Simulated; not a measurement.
C2H4Cl2Ge: single-point calculation

The run: single-point calculation of C2H4Cl2Ge, SMILES C=[CH][GeH]([Cl])[Cl]. Method and program: RKS PBE/cc-pVDZ.

Some settings of this run were made unusual or wrong on purpose. The geometry was changed on purpose from one at this level: PBE0-D4/def2-TZVP. Figures and captions count atoms from 1; the log counts them from 0 in places.

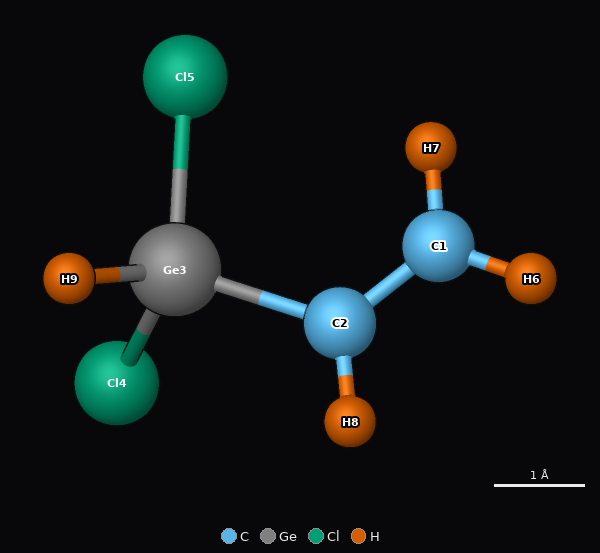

*The input geometry (ball-and-stick view, seen at a tilt; atoms are numbered from 1 in the order of the input). Sticks mark near contacts.*

The input
```yaml
crystal:
  periodic: [false, false, false]
  atoms:
    - {symbol: C, position_ang: [1.695996, -0.047047, -0.062884]}
    - {symbol: C, position_ang: [0.490126, -0.734731, 0.041111]}
    - {symbol: Ge, position_ang: [-1.293285, 0.201178, 0.185561]}
    - {symbol: Cl, position_ang: [-2.600190, -0.453605, -1.532672]}
    - {symbol: Cl, position_ang: [-0.962698, 2.422993, 0.002002]}
    - {symbol: H, position_ang: [2.689872, -0.599862, -0.145516]}
    - {symbol: H, position_ang: [1.740760, 1.091785, -0.074515]}
    - {symbol: H, position_ang: [0.471366, -1.876031, 0.040250]}
    - {symbol: H, position_ang: [-2.139126, -0.053505, 1.528812]}
basis:
  gaussian: {orbitals: cc-pVDZ, final_grid: {core_spheres: 1, valence_spheres: 1, degree: 1}}
hamiltonian: {xc: {name: PBE}}
accuracy: high
output: {forces: true}
```

Hardware: 4 threads of Arm Neoverse V2, 23 GiB of memory available, shared host.

Command:
```bash
dft run in.yaml --threads 4 --pin off --events-out ev --progress --plain --max-ram 10444MiB
```

Output
```
Functional definition: PBE
  name "PBE"
  cite "Perdew, Burke & Ernzerhof, Phys. Rev. Lett. 77, 3865 (1996) doi:10.1103/PhysRevLett.77.3865"
  parent pbe
  parameter kappa = 0.804
  parameter beta = 0.06672455060314922
  exchange = pbe_x(kappa = kappa, mu = beta*pi^2/3)
  correlation = pbe_c(beta = beta)
2574 factors; integrals over basis functions are off by at most 4.5e-9 eV
mean field evaluation 1: about -83675.5573 eV, gradient 4.7e1 eV
mean field evaluation 2: about -83652.0460 eV, gradient 9.6e1 eV
mean field evaluation 4: about -83681.5650 eV, gradient 9.4e0 eV
mean field evaluation 8: about -83650.0931 eV, gradient 1.2e2 eV
mean field evaluation 16: about -83758.4054 eV, gradient 3.0e1 eV
mean field evaluation 32: about -83762.2162 eV, gradient 5.7e1 eV
mean field evaluation 64: about -83788.3916 eV, gradient 4.1e0 eV
mean field evaluation 96: about -83783.0185 eV, gradient 1.4e1 eV
mean field -83788.64306337 eV, -3079.1758385969 hartree, gradient 7.9e-8 eV, S^2 0.000000; 6 other end points of the search recorded, 0 dependent functions left out
the calculation of the forces begins
reference -83788.64308237 eV, -3079.1758392950 hartree; 41, 41 occupied and 70, 70 virtual orbitals, 2574 factors
Total energy: -83788.64308237 eV, -3079.1758392950 hartree
Atom 0 at     1.695996    -0.047047    -0.062884 Å, force   -21.008800   -12.631009    11.904070 eV/Å
Atom 1 at     0.490126    -0.734731     0.041111 Å, force    42.442639     8.151116    -6.090401 eV/Å
Atom 2 at    -1.293285     0.201178     0.185561 Å, force     2.305029   -24.802916   -26.553038 eV/Å
Atom 3 at    -2.600190    -0.453605    -1.532672 Å, force    -4.321194    19.073755    23.236558 eV/Å
Atom 4 at    -0.962698     2.422993     0.002002 Å, force    -7.473252    -6.663133    -4.539676 eV/Å
Atom 5 at     2.689872    -0.599862    -0.145516 Å, force    -5.025626     0.143651     1.334131 eV/Å
Atom 6 at     1.740760     1.091785    -0.074515 Å, force    -3.575724    -6.935878     2.180916 eV/Å
Atom 7 at     0.471366    -1.876031     0.040250 Å, force    -7.289773    22.039982     4.140608 eV/Å
Atom 8 at    -2.139126    -0.053505     1.528812 Å, force     3.946701     1.624431    -5.613169 eV/Å
Dipole moment:     1.851303    -0.701309     1.217624 e Å
```

What the run reported

```json
{"quantity": "outcome", "value": "converged"}
{"quantity": "total energy", "value": "−83788.6431 eV"}
{"quantity": "SCF solution under orbital rotations", "value": "stable"}
{"quantity": "largest force (length of the vector)", "value": "43.645 eV/Å"}
{"quantity": "dipole moment", "value": "11.16 D"}
{"quantity": "wall time", "value": "8.5 s (CPU time 29 s)"}
{"quantity": "peak memory", "value": "0.47 GiB"}
```

Diagnosis

A setting was made wrong on purpose: grid. The run converged all the same; its numbers are those of the faulty input and shouldn't be used.
